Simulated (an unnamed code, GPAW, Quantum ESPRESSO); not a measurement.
# Angle-resolved view of monolayer T-VS2

Wanted: the bands by layer, the work function or ionisation potential, and valence spectra of monolayer T-VS2.

Calculated with the unnamed code, Quantum ESPRESSO 7.5 and GPAW 26.7.0; DFT, PBEsol, plane-wave PAW, default files, scalar-relativistic, in the first sound run; inputs show where later runs differ.

## Step 1: Starting point

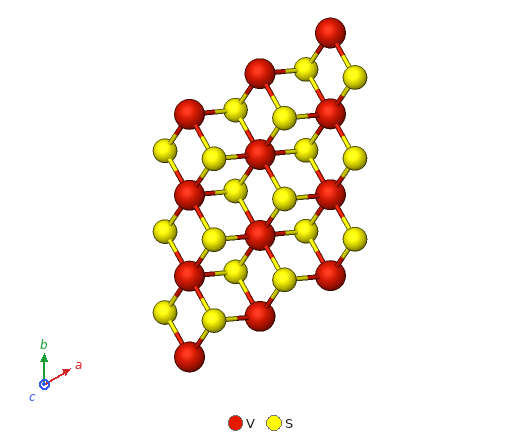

Start, viewed from above; vanadium red, sulfur yellow. 3×3×1 cells are drawn. Some periodic images of atoms are drawn too.

## Step 2: The crystal that the slab is cut from

The crystal itself, as given and without relaxation, is the reference for what the surface changes.

The input, input.yaml:

```yaml
crystal:
  lattice:
    - [3.2645132234, 0.0, 0.0]
    - [1.6322541864, 2.8271746159, 0.0]
    - [0.3728303126, 1.2786148785, 11.1801483656]
  atoms:
    - { symbol: V, position: [0.5, 0.0, 0.5], spin: 2.0 }
    - { symbol: S, position: [0.15240059, 0.7243468, 0.37256529] }
    - { symbol: S, position: [0.84759941, 0.2756532, 0.62743471] }
magnetization:
  spin_polarized: true
kpoints:
  mp_grid: { grid: [8, 8, 2] }
scf:
  occupations: { method: fermi_dirac, width: 0.05 }
  n_extra_bands: 4
hamiltonian:
  xc: pbesol
  pseudopotentials: { kind: paw }
output:
  forces: true
  stress: true
```

Run with:

```sh
$ dft run input.yaml --threads 4 --pin off --max-ram 12288MiB --backend cpu --events-out ev --progress --plain --runs-dir out
```

Numbers of over 12 decimals in the logs are rounded to 6 here.

The program printed:

```text
Warning: the band count 17 (scf.n_extra_bands) hosts the net moment |M| = 2.0000 μB (N_el = 25) but caps the reachable moment at 2·n_bands − N_el = 9.0000 μB, below the 18 bands that the automatic rule leaves for it — a moment growing past the seed, or the majority channel's smearing tail, pins there with fewer empty majority states than that count leaves; raise or omit scf.n_extra_bands unless the cap is intended
scf.n_extra_bands = 4 over 13 filled bands (N_el = 25.0): the run solves 17 bands
Engine: dft, x86_64-unknown-linux-gnu
Pseudopotentials: kind: paw
Pseudopotential: V, paw, valence charge 13, recommended cutoff 420 eV (normal), V.paw
Pseudopotential: S, paw, valence charge 6, recommended cutoff 420 eV (normal), S.paw
Functional definition: PBEsol
  exchange = pbesol_x
  correlation = pbesol_c
Crystal: 3 atoms, lattice volume = 103.185 Å³
Basis set: ecut = 420 eV, 2059 PW (Γ), exchange–correlation on 48×48×160 points (8 copies of the dense FFT grid, shifted against one another)
Bands: 17, of which v1, the nominal top of the filled ones, is band 13 counted from 1 (12 counted from 0)
Symmetry: 2 space group operations
Space group: P-1 (ITA 2), of the structure as read, at distance tolerance 4.7e-5 Å
Magnetic group: BNS 2.4 (UNI 4), of the structure as read, at distance tolerance 4.7e-5 Å
k-points: 68 of 128
Non-local potential: V, projectors of the file, l = 0: 3, l = 1: 2, l = 2: 3, l = 3: 1
Non-local potential: S, projectors of the file, l = 0: 2, l = 1: 2, l = 2: 2
PAW form: soft (Blöchl's): semilocal exchange-correlation on the pseudo side does not see the compensation charge
PAW frozen core: V, regenerated for the run's functional, and the local potential with it (the file was generated under x = pbe(κ = 0.804, μ = 0.219515), c = pbe(β = 0.066725))
PAW frozen core: S, regenerated for the run's functional, and the local potential with it (the file was generated under x = pbe(κ = 0.804, μ = 0.219515), c = pbe(β = 0.066725))
PAW one-centre angular grid: V, 590 points (default); XC on 64 Gauss nodes
PAW one-centre angular grid: S, 110 points (default); XC on 64 Gauss nodes
Initial density: superposition of atomic densities (neutral atoms: chi_scale 0, normalization atom)
Starting moments: Σ|m| = 2 μB on 1 of 3 sites
Initial wavefunctions: pseudopotential atomic-orbital guess
Functional: x = pbesol(κ = 0.804, μ = 0.123457), c = pbesol(β = 0.046)
SCF iter   1: F=—  HF=-4659.257761 eV  |F-HF|=—  |Δ(HF+E_count)|=         —  Δρ=5.86e-2 (↑5.86e-2 ↓2.30e-2)  dr2=3.08e0  dr2_m=1.24e0  M=0.629 μB ∫|m|=0.748 μB  β_m=0.30  ethr=3.10e-3  ⟨swp⟩=8.8  Hψ=15092  notcnv=0
Mixer restart at iter 1: flushing history
preconditioner: auto → LDOS  [metal: Δε(μ)=0.122 eV  Ē_g=7.789 eV  σ=0.050 eV  W_gap=0.45  n_scr=6 (ndim 8)  ℏωp=15.1 eV  f_vac=0.440  D(μ)=0.84/eV (n_scr^D=4)]
spin=Collinear: LDOS preconditioning applied to the charge; magnetization (m = ρ↑ − ρ↓) channel mixes plain (no charge-response kernel on spin).
SCF iter   2: F=—  HF=-4657.971175 eV  |F-HF|=—  |Δ(HF+E_count)|=    1.29e0  Δρ=3.25e-2 (↑3.25e-2 ↓1.83e-2)  dr2=5.29e-1  dr2_m=5.31e-1  M=0.651 μB ∫|m|=0.803 μB  β_m=0.45  ethr=3.10e-3  ⟨swp⟩=2.7  Hψ=5417  notcnv=0
SCF iter   3: F=—  HF=-4657.712826 eV  |F-HF|=—  |Δ(HF+E_count)|=   2.58e-1  Δρ=9.68e-3 (↑8.35e-3 ↓9.68e-3)  dr2=2.64e-2  dr2_m=6.77e-2  M=0.631 μB ∫|m|=0.806 μB  β_m=0.60  ethr=2.12e-3  ⟨swp⟩=2.7  Hψ=3725  notcnv=0
SCF iter   4: F=—  HF=-4657.755220 eV  |F-HF|=—  |Δ(HF+E_count)|=   4.24e-2  Δρ=2.33e-3 (↑2.33e-3 ↓9.21e-4)  dr2=1.07e-2  dr2_m=1.92e-3  M=0.614 μB ∫|m|=0.773 μB  β_m=0.55  ethr=1.05e-4  ⟨swp⟩=3.2  Hψ=5337  notcnv=0
SCF iter   5: F=—  HF=-4657.753639 eV  |F-HF|=—  |Δ(HF+E_count)|=   1.58e-3  Δρ=4.59e-4 (↑4.59e-4 ↓4.32e-4)  dr2=1.92e-4  dr2_m=8.38e-5  M=0.612 μB ∫|m|=0.767 μB  β_m=0.75  ethr=4.26e-5  ⟨swp⟩=1.7  Hψ=3494  notcnv=0
SCF iter   6: F=—  HF=-4657.753670 eV  |F-HF|=—  |Δ(HF+E_count)|=   3.13e-5  Δρ=1.82e-4 (↑7.30e-5 ↓1.82e-4)  dr2=6.28e-5  dr2_m=6.70e-6  M=0.611 μB ∫|m|=0.760 μB  β_m=0.69  ethr=7.68e-7  ⟨swp⟩=2.5  Hψ=4391  notcnv=0
SCF iter   7: F=—  HF=-4657.753661 eV  |F-HF|=—  |Δ(HF+E_count)|=   8.97e-6  Δρ=4.12e-5 (↑4.12e-5 ↓4.07e-5)  dr2=5.96e-7  dr2_m=1.19e-6  M=0.610 μB ∫|m|=0.758 μB  β_m=0.85  ethr=2.51e-7  ⟨swp⟩=2.2  Hψ=3251  notcnv=0
SCF iter   8: F=—  HF=-4657.753663 eV  |F-HF|=—  |Δ(HF+E_count)|=   1.74e-6  Δρ=8.35e-6 (↑8.35e-6 ↓6.63e-6)  dr2=3.42e-8  dr2_m=4.35e-8  M=0.610 μB ∫|m|=0.757 μB  β_m=0.92  ethr=2.39e-9  ⟨swp⟩=2.9  Hψ=4935  notcnv=0
SCF iter   9: F=—  HF=-4657.753663 eV  |F-HF|=—  |Δ(HF+E_count)|=   8.78e-8  Δρ=2.76e-6 (↑2.76e-6 ↓1.85e-6)  dr2=8.97e-9  dr2_m=2.93e-9  M=0.610 μB ∫|m|=0.757 μB  β_m=0.84  ethr=1.37e-10  ⟨swp⟩=2.6  Hψ=4555  notcnv=0
SCF iter  10: F=-4657.753663 eV  HF=-4657.753663 eV  |F-HF|=3.27e-11  |Δ(HF+E_count)|=   2.06e-9  Δρ=4.69e-7 (↑4.68e-7 ↓4.69e-7)  dr2=2.13e-10  dr2_m=1.52e-10  M=0.610 μB ∫|m|=0.757 μB  ethr=3.59e-11  ⟨swp⟩=1.8  Hψ=7586  notcnv=0
SCF 1 converged in 10 iterations: F = -4657.753663 eV  dr2 = 2.13e-10
  greatest PAW one-centre occupation: 1.000 electrons in one spin orbital (limit 2), on the V atom at site 0 (counted from 0), in its partial waves of l = 0
SCF converged after 10 iterations
Magnetization: 0.6100 μB (12.8050 up, 12.1950 down)
Absolute magnetization: 0.7562 μB (∫|ρ↑−ρ↓|, with the PAW one-centre terms)
Spin contamination: 0.0157 ħ² per cell (⟨S²⟩ above its minimum at these occupations)
Per-site moments (μB) at R_I (Å): [(0.540167, 0.974564), (-0.021117, 0.974564), (-0.021117, 0.974564)]
Free energy (F): -4657.753663 eV
Harris-Foulkes:  -4657.753663 eV  (|F-HF|=3.27e-11)
Internal energy: -4657.745327 eV  (E = F + TS)
E sigma→0 (E₀):  -4657.749495 eV
Entropy (-TS):   -0.008335 eV (-2.778 meV/atom)
Fermi energy:    1.762474 eV
--- Per-component energies (eV) ---
  E_band       = -407.147734
  E_kinetic    = 547.024417
  E_local      = -6339.203303  (includes V_loc(G=0)·N_el)
  E_nonlocal   = 11.819090
  E_hartree    = 2958.490810
  E_xc         = -320.916102
  E_vxc        = -338.474020  (∫ρ·V_xc dr)
  E_paw        = -2253.505938  (= ΣΔE_a)
  E_vpaw       = -205.295822  (= ΣTr[D̂ρ^β])
  E_aug_tail   = 0.000260  (compensation charges beyond the density's cutoff)
  E_ewald      = 738.271861
  E_core_change = 0.273578  (= ΣΔE_core)
  E_smearing   = -0.008335  (= −TS)
  E_closure    = -0.000000  (closes the sum)
  Σ components = -4657.753663   (vs F -4657.753663, Δ=0.00e0)
--- Forces (eV/Å), atoms counted from 1 ---
  atom   1  V      0.00000000     0.00000000     0.00000000
  atom   2  S     -0.00044486    -0.00092670     0.11485319
  atom   3  S      0.00044486     0.00092670    -0.11485319
  max |Σ_I F_I| component: 0.00e0 eV/Å
--- Stress (GPa, compression-positive) ---
       -3.948607       0.000567       0.001968
        0.000567      -3.951318       0.004094
        0.001968       0.004094      -0.508428
  P = ⅓ Tr σ = -2.8028 GPa (-28.028 kbar)
```

The job ended after 3.5 s (4 threads of AMD EPYC 9R14 (Zen 4), shared host; peak memory 0.6 GiB; 12 s of CPU time).

Reading the cycles: dr2 is the Hartree energy of the density residual (eV), the measure of convergence; HF is the Harris–Foulkes estimate of the energy, which meets the free energy F at convergence.

Numbers from this step:

```yaml
free_energy: -4657.7537 eV
energy_at_zero_smearing: -4657.7495 eV
smearing_term_ts: 0.008335 eV
fermi_energy: 1.762 eV
magnetization: 0.6100 μB
absolute_magnetization: 0.7562 μB
site_moments: 0.5402, -0.02112, -0.02112 μB
symmetry_operations: 2
pressure: -2.803 GPa
```

This run is spin-polarised, with a net moment of 0.61 μB a cell.

## Step 3: Relaxing the atoms

System of this step: VS2. The cell holds 3 atoms: 2 S and 1 V. Its edges and angles: a = 3.265 Å, b = 3.265 Å, c = 17.849 Å, α = 90.0°, β = 90.0°, γ = 60.0°. It derives from VS2. How the cell was made: sheets cut from a layered crystal; 1 sheet. Regions: L1, 1 atom (1 S); L2, 1 atom (1 V); L3, 1 atom (1 S). Vacuum lies along c.

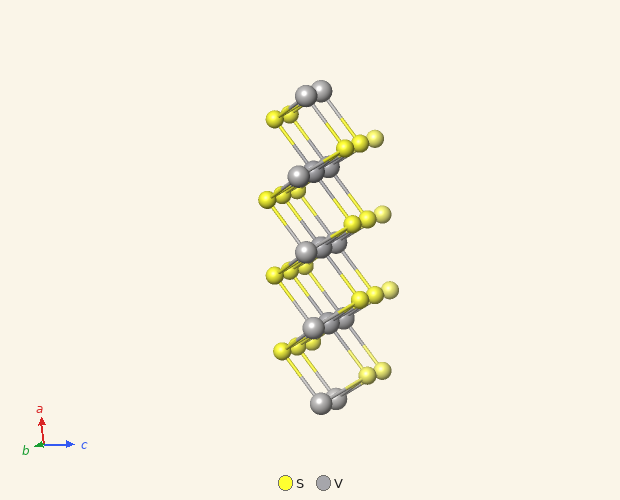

The cell of this step (sulfur yellow, vanadium grey). 3×2×1 cells are drawn. Some periodic images of atoms are drawn too.

The cut or typed positions aren't at rest, and spectra shift with geometry, so the relaxation comes first. A dispersion term is on.

The input, input.yaml:

```yaml
crystal:
  lattice:
    - [3.264513223, 0.0, 0.0]
    - [1.632254186, 2.827174616, 0.0]
    - [0.0, 0.0, 17.8494779295]
  atoms:
    - { symbol: S, position: [0.777375601, 0.559416131, 0.579819643] }
    - { symbol: V, position: [0.444038951, 0.226129449, 0.5], spin: 2.0 }
    - { symbol: S, position: [0.110702301, 0.892842768, 0.420180357] }
magnetization:
  spin_polarized: true
kpoints:
  mp_grid: { grid: [12, 12, 1] }
scf:
  occupations: { method: fermi_dirac, width: 0.05 }
  n_extra_bands: 8
hamiltonian:
  xc: pbesol
  pseudopotentials: { kind: paw }
  dispersion: d3bj
output:
  forces: true
  write_potential: true
  volumetric_format: []
relax:
  f_tol: 0.03
  max_steps: 45
```

The program printed:

```text
[...]
Crystal: 3 atoms, lattice volume = 164.739 Å³
Basis set: ecut = 420 eV, 3299 PW (Γ), exchange–correlation on 48×48×240 points (8 copies of the dense FFT grid, shifted against one another)
Bands: 21, of which v1, the nominal top of the filled ones, is band 13 counted from 1 (12 counted from 0)
Symmetry: 2 space group operations
[...]
k-points: 74 of 144
[...]
Starting moments: Σ|m| = 2 μB on 1 of 3 sites
[...]
SCF iter   1: F=—  HF=-4659.108132 eV  |F-HF|=—  |Δ(HF+E_count)|=         —  Δρ=3.26e-2 (↑3.26e-2 ↓1.49e-2)  dr2=2.74e0  dr2_m=4.14e-1  M=1.000 μB ∫|m|=1.553 μB  β_m=0.30  ethr=3.10e-3  ⟨swp⟩=9.6  Hψ=21395  notcnv=0  defer=29
[...]
SCF iter  11: F=-4658.377555 eV  HF=-4658.377555 eV  |F-HF|=2.71e-7  |Δ(HF+E_count)|=   4.97e-8  Δρ=1.10e-5 (↑1.10e-5 ↓4.50e-6)  dr2=3.03e-7  dr2_m=2.98e-8  M=0.554 μB ∫|m|=0.715 μB  ethr=2.29e-9  ⟨swp⟩=8.5  Hψ=21203  notcnv=0
SCF 1 converged in 11 iterations: F = -4658.377555 eV  dr2 = 3.03e-7
[...]
relax step   1: F+E_penalty+E_count = -4658.37755454 eV  Δ(F+E_penalty+E_count) = +0.000e0 eV  max|allowed force component| = 1.723e-1 eV/Å  Δτ_max = 0.0000 Å  (11 SCF iters, dr2 threshold 2.25e-5 eV, accepted)
[...]
Starting moments: Σ|m| = 2 μB on 1 of 3 sites; this step starts from the density that it was given
[...]
iter 1 solved again at ethr=1.45e-6 eV; its pass at ethr=3.10e-3 eV (dr2=3.63e-4 eV) is discarded
[...]
SCF iter   6: F=-4658.379690 eV  HF=-4658.379690 eV  |F-HF|=4.45e-8  |Δ(HF+E_count)|=   9.16e-7  Δρ=4.63e-6 (↑1.25e-6 ↓4.63e-6)  dr2=6.73e-8  dr2_m=8.03e-9  M=0.559 μB ∫|m|=0.713 μB  ethr=9.75e-10  ⟨swp⟩=8.0  Hψ=18108  notcnv=0
SCF 2 converged in 6 iterations: F = -4658.379690 eV  dr2 = 6.73e-8
relax step   2: F+E_penalty+E_count = -4658.37969041 eV  Δ(F+E_penalty+E_count) = -2.136e-3 eV  max|allowed force component| = 5.591e-3 eV/Å  Δτ_max = 0.0128 Å  (6 SCF iters, dr2 threshold 1.86e-6 eV, accepted)
[...]
SCF iter   3: F=-4658.379690 eV  HF=-4658.379690 eV  |F-HF|=2.10e-9  |Δ(HF+E_count)|=   1.71e-9  Δρ=2.08e-6 (↑2.08e-6 ↓1.55e-6)  dr2=3.67e-8  dr2_m=3.24e-10  M=0.560 μB ∫|m|=0.714 μB  ethr=1.10e-11  ⟨swp⟩=6.2  Hψ=18000  notcnv=0
SCF 3 converged in 3 iterations: F = -4658.379690 eV  dr2 = 3.67e-8
relax step   3: F+E_penalty+E_count = -4658.37969048 eV  Δ(F+E_penalty+E_count) = -6.107e-8 eV  max|allowed force component| = 5.469e-3 eV/Å  Δτ_max = 0.0000 Å  (3 SCF iters, accepted)
NSCF: frozen V_eff on 74 k-points
the band table was solved once a step of the walk had ended and its energy, with any forces and stress, was formed, with the checks that follow a solve (28191 applications of the Hamiltonian). They found nothing against the state; the energy, forces and stress were not computed again (output.eigenvalues in the input reference)
WARN: The input density's exchange-correlation potential varies sharply where the density is thin. Do not read a vacuum level from v_tot or v_xc, or from such a field of the output density. On a cell that repeats whose density bears no net charge and no dipole along the vacuum's axis use v_es (v_loc + v_h of the components); under efield.dipole_correction with no amplitude use v_es + v_field, which holds any external [...]
SCF converged after 3 iterations
Magnetization: 0.5600 μB (12.7800 up, 12.2200 down)
Absolute magnetization: 0.7139 μB (∫|ρ↑−ρ↓|, with the PAW one-centre terms)
[...]
Per-site moments (μB) at R_I (Å): [(-0.023471, 0.971427), (0.504319, 0.971427), (-0.023471, 0.971427)]
Free energy (F): -4658.379690 eV
[...]
Internal energy: -4658.362214 eV  (E = F + TS)
E sigma→0 (E₀):  -4658.370952 eV
Entropy (-TS):   -0.017476 eV (-5.825 meV/atom)
Fermi energy:    -1.015793 eV
[...]
--- Forces (eV/Å), atoms counted from 1 ---
  atom   1  S      0.00014708     0.00036549     0.00546859
  atom   2  V      0.00000000     0.00000000     0.00000000
  atom   3  S     -0.00014708    -0.00036549    -0.00546859
  max |Σ_I F_I| component: 0.00e0 eV/Å
--- Band table (eV; the first three rows and the last of 148) ---
  k-point 0 ↑: bands = [... 9 lower, -2.8031, -1.5245, -1.5245, -0.8874, -0.8030, -0.8030, 2.2664, 2.2667, ... 4 higher]
  k-point 1 ↑: bands = [... 9 lower, -2.5742, -2.0198, -1.8220, -1.1553, -0.5525, -0.4672, 1.9049, 2.1818, ... 4 higher]
  k-point 2 ↑: bands = [... 9 lower, -3.1631, -2.2732, -2.2528, -1.3200, -0.2745, -0.2339, 1.3608, 2.0324, ... 4 higher]
  k-point 73 ↓: bands = [... 9 lower, -4.0147, -3.2691, -2.4911, -1.3969, 0.0146, 0.5392, 2.3354, 2.6711, ... 4 higher]
--- Relaxed structure (3 steps of the walk, 3 accepted, 0 SCFs on fresh bases) ---
  F+E_penalty+E_count = -4658.37969048 eV   max|allowed force component| = 5.469e-3 eV/Å
  atoms:
    - { symbol: S, position: [0.777375, 0.559444, 0.579105] }
    - { symbol: V, position: [0.444038951, 0.226129, 0.500000] }
    - { symbol: S, position: [0.110703, 0.892814, 0.420895] }
```

Elapsed: 17 s, on 4 threads; peak memory 0.84 GiB; 62 s of CPU time.

Step by step:

```csv
step,energy less that of the first step (eV),largest force component (eV/Å)
1,0.0000,0.1723
2,-0.0021,0.0056
3,-0.0021,0.0055
```

Forces are held to the 2 operations that the run works with; a distortion that breaks them can't arise in this run.

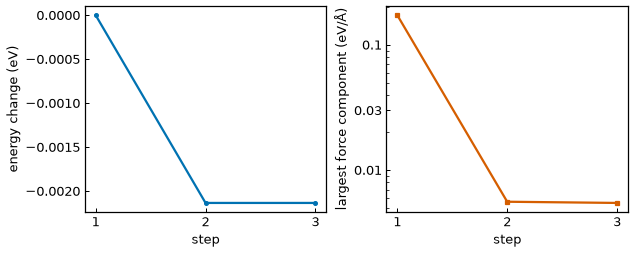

Energy and largest force along the relaxation.

The atoms that moved most (Å):

```csv
atom,dx,dy,dz,length
S3,0.000,0.000,0.013,0.013
S1,0.000,0.000,-0.013,0.013
```

The relaxed structure:

```cif
data_structure
_symmetry_space_group_name_H-M 'P 1'
_symmetry_Int_Tables_number 1
_cell_length_a 3.2645
_cell_length_b 3.2645
_cell_length_c 17.8495
_cell_angle_alpha 90.000
_cell_angle_beta 90.000
_cell_angle_gamma 60.000
_cell_volume 164.74
loop_
_atom_site_label
_atom_site_type_symbol
_atom_site_fract_x
_atom_site_fract_y
_atom_site_fract_z
_atom_site_occupancy
S1 S 0.77737 0.55944 0.57911 1
V2 V 0.44404 0.22613 0.50000 1
S3 S 0.11070 0.89281 0.42089 1
```

Numbers from this step:

* free energy: -4658.3797 eV
* energy at zero smearing: -4658.3710 eV
* smearing term TS: 0.01748 eV
* Fermi energy: -1.016 eV
* magnetization: 0.5600 μB
* absolute magnetization: 0.7139 μB
* site moments: -0.02347, 0.5043, -0.02347 μB
* work function, upper face: 5.615 eV
* work function, lower face: 5.615 eV

The relaxation ends 0.7 meV an atom lower, with a largest force component of 0.0055 eV/Å.

(Part 1 of 6 ends here.)

[Logs are printed without paths, hosts, clocks, repeated set-up lines and the standing remarks that a program may print on its own settings, such as how far it seeks lower states.]

[Hosts, paths, dates, database ids (printed as entryN), source tags and the programs' standing remarks are cut or masked in the printed files.]

[Maps of the electrostatic potential energy from the unnamed code leave out the sawtooth potential of an applied field or a dipole correction, so their vacuum need not be flat; work functions include it.]
